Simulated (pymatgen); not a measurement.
# Cr₅B₃ seen with X-rays and with neutrons

Cr₅B₃, tetragonal, space group I4/mcm (No. 140), a = 5.460 Å and c = 10.640 Å. Both patterns were computed from this one structure by kinematic theory, for Cu Kα radiation (1.5418 Å) and neutrons of 2.52 Å (nuclear scattering alone). The axis Q = 4π sin θ/λ doesn’t depend on the wavelength, so lines of the same planes stand at the same place.

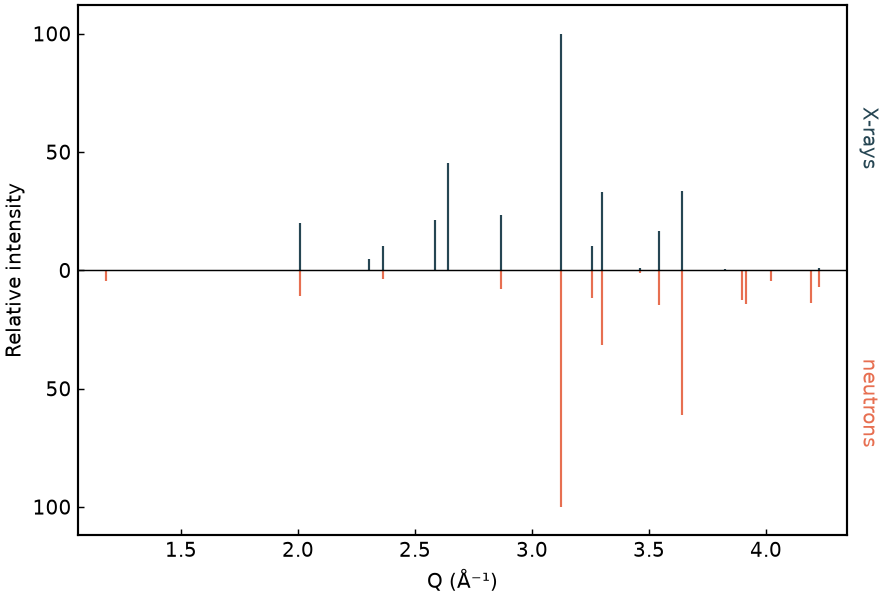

(213), at d = 2.011 Å, is the strongest line with both in the range shown. (310) goes from 34 % with X-rays to 61 % with neutrons. X-rays scatter from electrons, so Cr with 24 of them outweighs B with 5, and the atoms' scattering falls off towards high Q. Neutrons scatter from nuclei, without such a fall-off, and with scattering lengths that have nothing to do with the number of electrons: 3.6 fm for Cr and 5.3 fm for B. Both patterns are scaled to their strongest line in the range shown; lines under about 1 % are missing.

Wall times of the underlying runs (pymatgen, Cr5B3), all on 1 thread of Intel Xeon 6975P-C (Granite Rapids), shared host:

| run | wall time |
| --- | --- |
| X-ray powder pattern | 0.97 s |
| neutron powder pattern | 1.1 s |
